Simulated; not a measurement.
Single-point calculation, with input and output: As

- system: As (slab, 4 atoms in the cell)
- method: DFT PBE+D3(BJ), scalar-relativistic, plane waves, PAW, no spin polarisation

The structure derives from an entry of the Crystallography Open Database. It belongs to a series of runs on one base structure; here: clean surface. Figures and captions count atoms from 1; the log counts them from 0 in places.

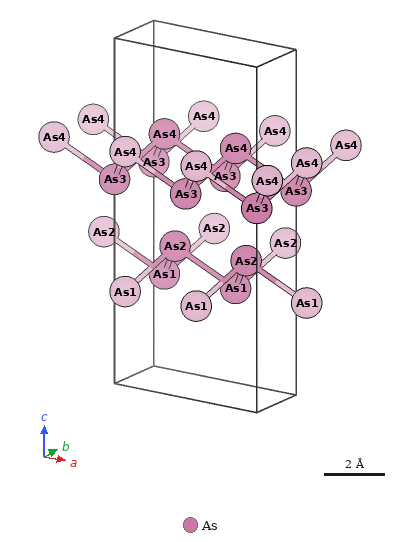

**Figure 1.** The structure as given in the input (ball-and-stick view of the 2 × 1 repeat of the cell, with the vacuum cut short, seen slightly off an axis; neighbours outside the cell are drawn fainter; atoms are numbered from 1 in the order of the input). Near neighbours in the crystal (not all of them lie inside the picture): As has 3 As at 2.54 Å.

**The input**
```yaml
crystal:
  lattice:
    - [3.75949892, 0.0, 0.0]
    - [-1.87974946, 3.25582157, 0.0]
    - [0.0, 0.0, 22.7589127554]
  atoms:
    - { symbol: As, position: [0.3333333333, 0.6666666667, 0.3952149418] }
    - { symbol: As, position: [0.6666666667, 0.3333333333, 0.4528884665] }
    - { symbol: As, position: [0.0, 0.0, 0.5471115345] }
    - { symbol: As, position: [0.3333333333, 0.6666666667, 0.6047850571] }
basis:
  ecutwfc: 420.0
  fft_grid_basis: typed
kpoints:
  mp_grid: { grid: [27, 27, 1] }
hamiltonian:
  xc: pbe
  dispersion: d3bj
  pseudopotentials: { kind: paw }
scf:
  occupations: { method: gaussian, width: 0.05 }
output:
  forces: true
  eigenvalues: true
  band_densities:
    - { e_range: [-2.0, -1.0] }
    - { e_range: [-1.0, -0.5] }
    - { e_range: [-0.5, -0.25] }
    - { e_range: [-0.25, 0.0] }
    - { e_range: [0.0, 0.25] }
    - { e_range: [0.25, 0.5] }
    - { e_range: [0.5, 1.0] }
    - { e_range: [1.0, 1.5] }
  band_residual_tolerance: 1.0e-05
  write_potential: true
  elf: true
  write_density: true
  volumetric_format: npy
efield:
  axis: 3
  dipole_correction: true
  ramp_width: 0.04
checkpoint:
  read: start.run
  write: ck
  compress: false
  write_wavefunctions: false
  write_every: 100000
```

Machine: 1 thread of Arm Neoverse N1, 98 GiB of memory available, shared host.

Launched with:
```bash
dft run input.yaml --threads 1 --pin off --max-ram 2211MiB --backend cpu --events-out ev --progress --plain --runs-dir out
```

**Log**
```
Engine: dft, aarch64-unknown-linux-gnu
Pseudopotentials: kind: paw
Pseudopotential: As, paw, valence charge 15, recommended cutoff 420 eV (normal), As.paw
Functional definition: PBE
  parameter kappa = 0.804
  parameter beta = 0.06672455060314922
  exchange = pbe_x(kappa = kappa, mu = beta*pi^2/3)
  correlation = pbe_c(beta = beta)
Crystal: 4 atoms, lattice volume = 278.575 Å³
Basis set: ecut = 420 eV, 5465 PW (Γ), exchange–correlation on 54×54×320 points (8 copies of the dense FFT grid, shifted against one another)
Bands: 36, of which v1, the nominal top of the filled ones, is band 30 counted from 1 (29 counted from 0)
Symmetry: 6 space group operations
k-points: 75 of 729 (time reversal used)
Non-local potential: As, projectors of the file, l = 0: 2, l = 1: 2, l = 2: 3, l = 3: 1
PAW form: soft (Blöchl's): semilocal exchange-correlation on the pseudo side does not see the compensation charge
PAW one-centre angular grid: As, 590 points (default); XC on 64 Gauss nodes
Initial density: read from a saved state, or passed on in memory by an earlier SCF of this step, an earlier step, the calling program or the single point that the run made first
Stability of the state it starts from, as read at its close in the unpolarized treatment: not read negative (Ritz values of 1 − χ₀K, real part plus size of imaginary part, from 0.99 to 1.3, by its mixing steps under the symmetry group of the SCF that read it)
Initial wavefunctions: pseudopotential atomic-orbital guess
Functional: x = pbe(κ = 0.804, μ = 0.2195149727645171), c = pbe(β = 0.06672455060314922)
iter 1 solved again at ethr=6.17e-7 eV; its pass at ethr=3.10e-3 eV (dr2=3.70e-4 eV) is discarded
SCF iter   1: F=—  HF=-19425.616213 eV  |F-HF|=—  |Δ(HF+E_count)|=         —  Δρ=1.60e-4  dr2=1.41e-4  ethr=6.17e-7  p=-0.000 e·Å  D=-2.48e-8 V/Å  ΔV_dip=0.00 eV  dr2_dipole=5.40e-13  V_vac-E_F(+/−)=4.31/4.31 eV  ⟨swp⟩=3.0  Hψ=18163  notcnv=0
efield: sawtooth ramp at fractional position 0.9800 (handed on by an earlier solve), width 0.0400; the density the first Hamiltonian is built on has a dipole p = -0.000 e·Å; the dipole correction subtracts the counter field D = -2.48e-8 V/Å, which shifts the + side's vacuum level by +0.00 eV against the − side's; the planar-averaged density in the ramp window peaks in size at 7.0e-8 e/Å³
preconditioner: auto → LDOS  [insulator: Δε(μ)=0.078 eV  Ē_g=8.895 eV  σ=0.050 eV  W_gap=0.73  n_scr=56 (ndim 8)  ℏωp=9.9 eV  f_vac=0.643  D(μ)=0.32/eV (n_scr^D=2)  ε∞_Penn≈2.3  β→1.0]
SCF iter   2: F=—  HF=-19425.616201 eV  |F-HF|=—  |Δ(HF+E_count)|=   1.25e-5  Δρ=1.34e-4  dr2=1.08e-4  ethr=2.36e-7  p=0.000 e·Å  D=1.91e-7 V/Å  ΔV_dip=-0.00 eV  dr2_dipole=6.62e-12  V_vac-E_F(+/−)=4.33/4.33 eV  ⟨swp⟩=2.0  Hψ=4952  notcnv=0
SCF iter   3: F=—  HF=-19425.616164 eV  |F-HF|=—  |Δ(HF+E_count)|=   3.63e-5  Δρ=2.59e-5  dr2=1.40e-5  ethr=1.80e-7  p=-0.000 e·Å  D=-1.04e-7 V/Å  ΔV_dip=0.00 eV  dr2_dipole=3.86e-12  V_vac-E_F(+/−)=4.32/4.32 eV  ⟨swp⟩=2.0  Hψ=3406  notcnv=0
SCF iter   4: F=—  HF=-19425.616165 eV  |F-HF|=—  |Δ(HF+E_count)|=   4.91e-7  Δρ=1.25e-5  dr2=2.58e-6  ethr=2.33e-8  p=0.000 e·Å  D=6.43e-8 V/Å  ΔV_dip=-0.00 eV  dr2_dipole=4.54e-13  V_vac-E_F(+/−)=4.32/4.32 eV  ⟨swp⟩=2.0  Hψ=3049  notcnv=0
SCF iter   5: F=—  HF=-19425.616165 eV  |F-HF|=—  |Δ(HF+E_count)|=   2.77e-7  Δρ=4.09e-6  dr2=2.37e-7  ethr=4.30e-9  p=0.000 e·Å  D=3.01e-8 V/Å  ΔV_dip=-0.00 eV  dr2_dipole=2.17e-13  V_vac-E_F(+/−)=4.32/4.32 eV  ⟨swp⟩=1.9  Hψ=2897  notcnv=0
SCF iter   6: F=-19425.616165 eV  HF=-19425.616165 eV  |F-HF|=3.61e-9  |Δ(HF+E_count)|=   2.13e-8  Δρ=8.28e-7  dr2=8.26e-9  ethr=1.67e-10  p=-0.000 e·Å  D=-2.66e-8 V/Å  ΔV_dip=0.00 eV  dr2_dipole=2.64e-13  V_vac-E_F(+/−)=4.32/4.32 eV  ⟨swp⟩=14.7  Hψ=19349  notcnv=0
SCF 1 converged in 6 iterations: F = -19425.616165 eV  dr2 = 8.26e-9
  greatest PAW one-centre occupation: 0.999 electrons in one spin orbital (limit 2), on the As atom at site 1 (counted from 0), in its partial waves of l = 2
```

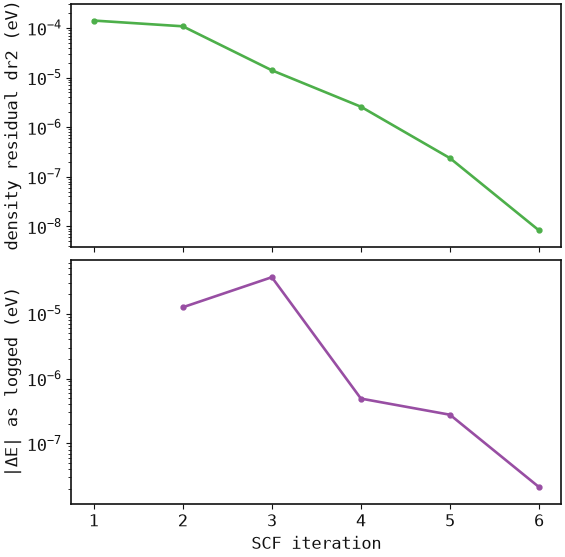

**Figure 2.** Convergence of the self-consistent field: density residual dr2 and size of the energy change against the SCF iteration. The residual falls at every step.

```
NSCF: frozen V_eff on 32 k-points
efield: sawtooth ramp at fractional position 0.9800 (kept from the solve that this one continues, or follows in the run), width 0.0400; the density the first Hamiltonian is built on has a dipole p = -0.000 e·Å; the dipole correction subtracts the counter field D = -2.66e-8 V/Å, which shifts the + side's vacuum level by +0.00 eV against the − side's; the planar-averaged density in the ramp window peaks in size at 7.1e-8 e/Å³
WARN: The output density's exchange-correlation potential varies sharply where the density is thin. Do not read a vacuum level from v_tot or v_xc, or from such a field of the output density. On a cell that repeats whose density bears no net charge and no dipole along the vacuum's axis use v_es (v_loc + v_h of the components); under efield.dipole_correction with no amplitude use v_es + v_field, which holds any external_charges[].barrier, or the levels of the report's work_function block, which leave it out; under a non-zero efield.amplitude the vacuum is tilted and has no level; on a cell that repeats and bears such a dipole with no correction it is tilted too, and efield.dipole_correction with no amplitude gives each side of its ramp a level where efield: is served; in a cell that repeats whose density bears a net charge (total_charge, or a fill off its count) it is curved and has none; of a slab under crystal.periodic whose density bears no net charge use v_es, which has a level on each side, short of where the two are joined; of another it falls or rises all the way out and has none; of a slab beside external_charges read slab_vacuum_level instead, which it has where they leave it neutral. The grid or the basis barely resolves most such structure, and the values can differ between equally converged runs; as a rule a tighter scf.convergence.dr2_threshold does not remove it. Where the density itself ripples (under the LDA too) a higher basis.ecutwfc lessens it. The files hold the spikes' plane waves up to the density's cutoff. Files: v_tot_of_output_density and the like, and their columns of v_z.tsv (output.write_potential); v_xc_of_output_density and the like, and their columns of v_comp_z.tsv (output.write_potential_components). Measured: with its Gaussian average of σ = 0.25 Å subtracted twice, the exchange-correlation potential is over 0.1 eV at 6 of the grid points where the equally averaged density (valence and model cores) is under 1e-3 e/Å³, and 0.100 eV at the most among them, at an averaged density of 1.8e-9 e/Å³. See output.write_potential in the manual, Limitations
SCF converged after 6 iterations
Free energy (F): -19425.616165 eV
Harris-Foulkes:  -19425.616165 eV  (|F-HF|=3.61e-9)
Internal energy: -19425.615737 eV  (E = F + TS)
E sigma→0 (E₀):  -19425.615951 eV
Entropy (-TS):   -0.000427 eV (-0.107 meV/atom)
Fermi energy:    0.363036 eV
Dipole field:    D = 0.000001 V/Å  (p = 0.000001 e·Å, saw-weighted, corrected)
Work function:   Φ+ = 4.3201 eV   Φ− = 4.3201 eV
Levels:          The Fermi level and band energies are counted from a zero that moves with the ramp; work functions are not
--- Per-component energies (eV) ---
  E_band       = -1554.872030
  E_kinetic    = 407.848068
  E_local      = -57969.791018  (includes V_loc(G=0)·N_el)
  E_nonlocal   = -2682.877300
  E_hartree    = 29036.528204
  E_xc         = -315.560238
  E_vxc        = -314.911722  (∫ρ·V_xc dr)
  E_paw        = -7338.407342  (= ΣΔE_a)
  E_vpaw       = 931.813407  (= ΣTr[D̂ρ^β])
  E_aug_tail   = 0.000033  (compensation charges beyond the density's cutoff)
  E_efield     = 0.000000  (sawtooth field / dipole correction)
  E_vefield    = 0.000000  (∫n·V_field dr)
  E_ewald      = 19437.826286
  E_disp       = -1.182432  (pairwise vdW)
  E_smearing   = -0.000427  (= −TS)
  E_closure    = 0.000000  (closes the sum)
  Σ components = -19425.616165   (vs F -19425.616165, Δ=0.00e0)
--- Forces (eV/Å), atoms counted from 1 ---
  atom   1  As    -0.00000000     0.00000000    -0.03668584
  atom   2  As     0.00000000    -0.00000000     0.03995746
  atom   3  As     0.00000000     0.00000000    -0.03995788
  atom   4  As     0.00000000    -0.00000000     0.03668623
  max |Σ_I F_I| component: 2.90e-8 eV/Å
--- Band table (eV; the first three rows and the last of 75) ---
  k-point 0: bands = ["-36.0091", "-36.0091", "-36.0015", "-36.0015", "-35.9754", "-35.9754", "-35.9717", "-35.9717", "-35.9570", "-35.9508", "-35.7798", "-35.7798", "-35.7790", "-35.7790", "-35.7318", "-35.7318", "-35.7310", "-35.7310", "-35.7246", "-35.7245", "-14.3454", "-13.5381", "-8.8285", "-6.6224", "-1.4791", "-1.4624", "-1.4624", "-1.2537", "-1.2537", "-0.1114", "0.1792", "1.6304", "1.6304", "2.3869", "2.8476", "2.8476"]
  k-point 1: bands = ["-36.0090", "-36.0089", "-36.0015", "-36.0015", "-35.9753", "-35.9753", "-35.9716", "-35.9716", "-35.9569", "-35.9508", "-35.7799", "-35.7798", "-35.7791", "-35.7790", "-35.7319", "-35.7318", "-35.7312", "-35.7310", "-35.7245", "-35.7245", "-14.3286", "-13.5222", "-8.8233", "-6.6419", "-1.7091", "-1.5892", "-1.5295", "-1.2949", "-1.2573", "0.0314", "0.3997", "1.4605", "1.6707", "2.5566", "2.8172", "2.8889"]
  k-point 2: bands = ["-36.0090", "-36.0084", "-36.0013", "-36.0012", "-35.9753", "-35.9753", "-35.9713", "-35.9712", "-35.9568", "-35.9508", "-35.7802", "-35.7799", "-35.7794", "-35.7790", "-35.7324", "-35.7319", "-35.7317", "-35.7311", "-35.7244", "-35.7244", "-14.2782", "-13.4745", "-8.8092", "-6.7028", "-2.2133", "-1.9069", "-1.6879", "-1.3036", "-1.2986", "0.2717", "0.7146", "1.3533", "1.7825", "2.5892", "2.9800", "3.0053"]
  k-point 74: bands = ["-36.0037", "-36.0037", "-35.9953", "-35.9886", "-35.9736", "-35.9697", "-35.9697", "-35.9570", "-35.9514", "-35.9514", "-35.7896", "-35.7896", "-35.7795", "-35.7795", "-35.7429", "-35.7429", "-35.7351", "-35.7351", "-35.7234", "-35.7233", "-10.9288", "-10.9288", "-10.7519", "-10.5858", "-5.2787", "-5.2787", "-3.4257", "-2.6823", "-2.6822", "-1.9485", "1.9087", "1.9087", "2.7381", "4.5645", "4.5645", "5.2538"]
--- Band densities, each state counted as filled ---
  window                                       electrons  max residual (eV)  cut levels
  e_range: [-2, -1]                             2.153635             3.6e-9           0
  e_range: [-1, -0.5]                           0.263374             3.3e-9           0
  e_range: [-0.5, -0.25]                        0.117970             2.4e-9           0
  e_range: [-0.25, 0]                           0.101509             3.1e-9           0
  e_range: [0, 0.25]                            0.065844             2.2e-6           0
  e_range: [0.25, 0.5]                          0.312757             1.9e-6           0
  e_range: [0.5, 1]                             0.839506             2.7e-6           0
  e_range: [1, 1.5]                             1.684499             1.7e-6           0
```

**File band_densities.tsv**
```
# window	n_electrons	max_residual_ev	n_cut_levels
# fermi_ev = 0.363036
# range_zeros_ev = 0.363036
# range_zeros_ev: from where a range's energies are measured, in spin up and in spin down where the run solves two channels
e_range_-2_-1	2.153635	3.553e-9	0
e_range_-1_-0.5	0.263374	3.328e-9	0
e_range_-0.5_-0.25	0.117970	2.357e-9	0
e_range_-0.25_0	0.101509	3.113e-9	0
e_range_0_0.25	0.065844	2.224e-6	0
e_range_0.25_0.5	0.312757	1.920e-6	0
e_range_0.5_1	0.839506	2.669e-6	0
e_range_1_1.5	1.684499	1.658e-6	0
```

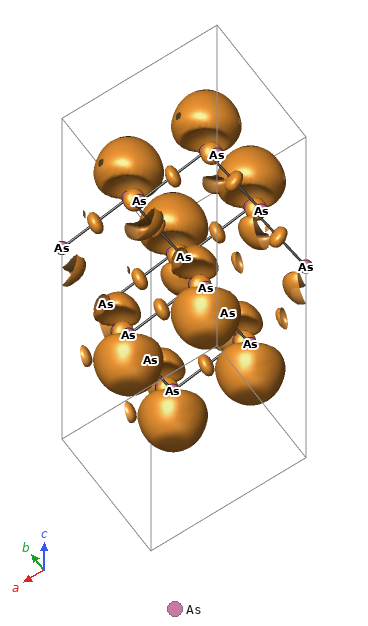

**Figure 3.** Isosurface of the ELF at 0.7 (orange), seen at an oblique angle. Core shells and regions of very low density are left out. Sticks mark near contacts. Counts are for one cell; the picture repeats the cell along the surface. Profiles from the grid: As–As (2.54 Å): the ELF peaks at about 0.75 between the atoms, which marks a shared electron pair. Core electrons are frozen (PAW), so the fields are smoothed inside the atomic spheres.

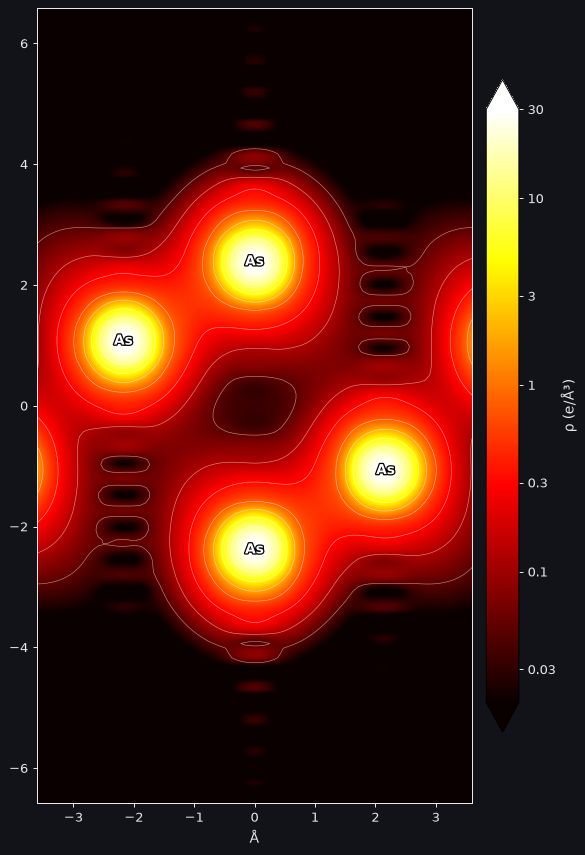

**Figure 4.** Valence electron density on the (110) plane of the calculation cell, a cut from vacuum to vacuum. The section cuts through As sites. As–As (2.54 Å): ρ at the midpoint is about 0.49 e/Å³. The density dies away to nearly zero in the vacuum.

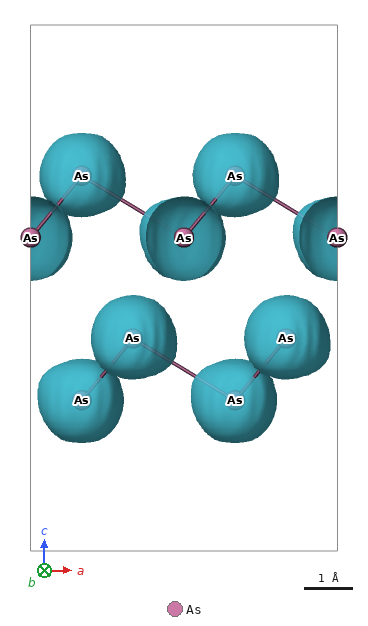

**Figure 5.** Isosurface of the valence pseudo-density at 0.6 e/Å³ (cyan), seen along the b axis. Sticks mark near contacts. At this value the density breaks into separate islands; it holds about 75 % of the electrons treated as valence. It is pinched off along the As–As (2.54 Å) contacts. On the grid the lowest density along these lines, outside the cores, is 0.49 e/Å³ (As–As, 2.54 Å).

**Key numbers**

```json
{"quantity": "outcome", "value": "converged"}
{"quantity": "electrons treated", "value": "60"}
{"quantity": "free energy", "value": "−19425.6162 eV"}
{"quantity": "work function, top face", "value": "4.32 eV"}
{"quantity": "work function, bottom face", "value": "4.32 eV"}
{"quantity": "Fermi energy", "value": "0.363 eV"}
{"quantity": "gap on the k-point mesh", "value": "none (metallic)"}
{"quantity": "work function (upper face)", "value": "4.32 eV"}
{"quantity": "largest force (length of the vector)", "value": "0.040 eV/Å"}
{"quantity": "wall time", "value": "3 min"}
{"quantity": "peak memory", "value": "0.76 GiB"}
```

**Notes**

Warnings of the run: the exchange-correlation potential is rough where the density is thin.
